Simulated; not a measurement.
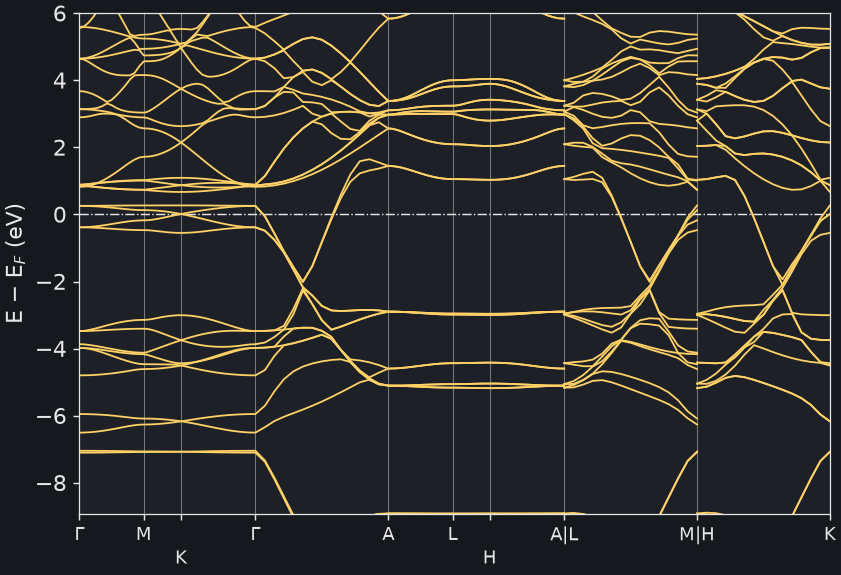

Describe the figure.

Band structure of P$_{3}$C, space group P6_3/mmc, 8 atoms in the cell. Computed with an electronic-structure code: DFT PBE, scalar-relativistic, plane waves, PAW, no spin polarisation, 6×6×12 k mesh, 420 eV cutoff, Gaussian smearing of 0.1 eV. Energies are counted from the Fermi level.

A metal: bands cross the Fermi level along this path. At H the nearest levels lie 2.96 eV below and 1.03 eV above the Fermi level.

The structure is an invented one, so it need not be a known or stable phase.

Time and hardware: the PBE single point behind this took 2.9 min (wall time) on one thread of Intel Xeon at 2.7 GHz. Shared host; development build.
